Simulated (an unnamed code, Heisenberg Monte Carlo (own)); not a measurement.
# NiF2: checking a spin model with pencil and paper

Given the computed couplings of NiF2, work out by hand what they imply, and check the program's own numbers.

Calculated with the unnamed code; LDA; plane-wave spin-polarised DFT, collinear, default PAW files, exchange couplings from one run's states.

In doubt: couplings from runs with rigid moments are approximate, which bears on exchange couplings and what follows from them.

**1. Starting point**

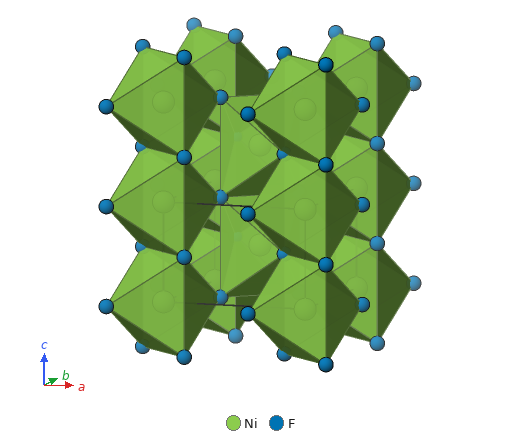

The starting structure, seen slightly off an axis (nickel green, fluorine blue). 1×1×2 cells are drawn. Some periodic images of atoms are drawn too.

**2. What the run gave**

File input.yaml:

```yaml
crystal:
  lattice:
    - [4.58494077, 0.0, 0.0]
    - [0.0, 4.67632614, 0.0]
    - [0.0, 0.0, 3.0795428]
  atoms:
    - { symbol: Ni, position: [0.0, 0.0, 0.0], spin: 1.5 }
    - { symbol: Ni, position: [0.5, 0.5, 0.5], spin: -1.5 }
    - { symbol: F, position: [0.28789257, 0.31916763, 0.0] }
    - { symbol: F, position: [0.21210743, 0.81916763, 0.5] }
    - { symbol: F, position: [0.71210743, 0.68083237, 0.0] }
    - { symbol: F, position: [0.78789257, 0.18083237, 0.5] }
magnetization:
  spin_polarized: true
kpoints:
  mp_grid: { grid: [6, 6, 10] }
  band_path:
    path:
      - [0.0, 0.0, 0.0]
      - [0.0, 0.0, -0.5]
      - [0.0, 0.5, -0.5]
      - [0.0, 0.5, 0.0]
      - [0.0, 0.0, 0.0]
      - [-0.5, 0.5, 0.0]
      - [-0.5, 0.5, -0.5]
    npoints: 11
hamiltonian:
  xc: lda
scf:
  occupations: { method: fermi_dirac, width: 0.1 }
  lower_state_search: "off"
output:
  write_bands: true
  eigenstates:
    nscf_kmesh: { grid: [8, 6, 10] }
    top_band: c64
    exchange_couplings: { magnetic: [{ species: Ni }] }
checkpoint:
  read: ground.run
```

On the command line:

```sh
dft run input.yaml --threads 4 --pin off --max-ram 8192MiB --backend cpu --events-out ev --progress --plain --runs-dir out
```

Numbers of over 12 decimals in the logs are rounded to 6 here.

What it wrote:

```text
[...]
k-point 0 ↑: bands = [... 28 lower, 5.8370, 6.4203, 6.8502, 6.9033, 8.2693, 8.2893, 9.8706, 15.4525, ... 5 higher]
  k-point 1 ↑: bands = [... 28 lower, 5.8272, 6.4769, 6.8042, 6.8767, 8.1865, 8.2414, 10.1973, 15.7438, ... 5 higher]
  k-point 2 ↑: bands = [... 28 lower, 5.7942, 6.5795, 6.7272, 6.8036, 8.0128, 8.1127, 11.0611, 16.5134, ... 5 higher]
  k-point 119 ↓: bands = [... 28 lower, 6.1452, 6.4673, 6.5078, 6.5676, 7.7506, 8.0374, 15.2820, 15.5202, ... 5 higher]
[key lines of the parts left out:]
SCF converged after 2 iterations
Magnetization: -0.0000 μB (32.0000 up, 32.0000 down)
Free energy (F): -14719.957665 eV
Fermi energy:    7.323426 eV
```

It took 12 min on 4 threads of Arm Neoverse V1, shared host; peak memory 1.8 GiB.

This run about the antiferromagnetic state, at constrained moments, gave the couplings below. The convention is E = −Σ J_ij e_i·e_j over ordered pairs of unit vectors, so every pair counts twice and J > 0 favours parallel moments. The Ni atoms that carry the moments see the same couplings, so one of them stands for all; s is +1 for neighbours whose moment is parallel in this state and −1 for opposed ones.

```
distance (Å)  neighbours z   s  J (meV)
        3.08             2  +1    -1.62
        3.62             8  -1    -3.55
```

Shells beyond 3.62 Å are left out: from this cut on the running sum stays, over the next shells, within 2.5 % of the sum out to 11.3 Å, so closeness to the program's value is partly built in; the exercise shows the formula.

**3. Mean-field temperature**

In mean field each spin sees h = 2 J₀ m along its own direction, with J₀ = Σ z s J (the 2 comes from counting each pair twice). For classical unit spins m = coth x − 1/x with x = h/k_BT, which is x/3 for small x, so order sets in at k_BT = 2 J₀/3.

| distance (Å) | z × s × J | term (meV) | running J₀ (meV) | 2 J₀/3k_B (K) |
| --- | --- | --- | --- | --- |
| 3.08 | 2 × (+1) × (-1.62) | -3.24 | -3.24 | -25.1 |
| 3.62 | 8 × (-1) × (-3.55) | 28.4 | 25.2 | 195 |

With k_B = 0.08617 meV/K: T = 2 × 25.16 / (3 × 0.08617) = 195 K. The program, summing all shells, gives 197 K.

**4. Energies of other orders**

The energy of a collinear order is −Σ z s J a spin, with the signs s of that order. Summed by program over every pair out to 11.3 Å, against the free energies of self-consistent runs at a smearing of 0.1 eV (meV a magnetic atom, above «antiferro +−»; q in fractions of the reciprocal vectors of the smallest cell):

| typed order | from the couplings | self-consistent | largest moment (μB) |
| --- | --- | --- | --- |
| antiferro q=(0,0,1/2) +−+− | 21.6 | 26.4 | 1.55 |
| antiferro q=(1/2,1/2,0) +−+− | 28.0 | 34.0 | 1.58 |
| ferro ++ | 57.2 | 72.2 | 1.64 |

**5. Summary of results**

| Item | Value |
| --- | --- |
| J₀ from the table | 25.2 meV |
| mean-field temperature by hand | 195 K |
| mean-field temperature of the program | 197 K |

**Reading.** The table gives J₀ = 25.2 meV and a mean-field temperature of 195 K, 1.3 % from the program's value. Summed by distance, the neighbours at 3.62 Å support the order most, with 28.4 meV. The negative terms, 1 of 2, work against the order and lower J₀ by 3.24 meV together. The couplings miss the energies of the other orders by up to 21 %; leaving out the last 1 Å of pairs moves the sums by up to 0.0103 meV. Fluctuations lower the estimate: 133 K by Tyablikov, 137 K by Monte Carlo (own code), smoothed heat-capacity peak and 149 K by its susceptibility peak, against 197 K in mean field.

Caveats: Couplings at another state differ pair by pair by 31 % of their summed size (both at rigid moments); this tests the other formula, not the couplings tabled. In sibling runs with other settings (the kind of rotation and the Hubbard U; 6 of 6 at rigid moments) the mean-field temperature, where this order stays the lowest by its couplings, runs from 50.9 to 215 K. This exercise is set only for crystals whose listed pairs give the program's mean-field value within 4 %, so that agreement is no test of the method. Temperatures are for classical spins of fixed length. The cell is a computed entry of a database, at its computed volume; whether it is the phase that this substance takes at low temperature was not checked, so the results belong to this structure alone. The program's own search for lower states was off in the run that this rests on.

[Logs and program files are shortened in this print: banners, set-up blocks, solver, clock and traceback lines can be left out without a mark of their own.]

[Logs are printed without paths, hosts, clocks, repeated set-up lines and the standing remarks that a program may print on its own settings, such as how far it seeks lower states.]

[Hosts, paths, dates, database ids (printed as entryN), source tags and the programs' standing remarks are cut or masked in the printed files.]

[Where a cell is said to come from a database of computed structures, the database is the Materials Project.]
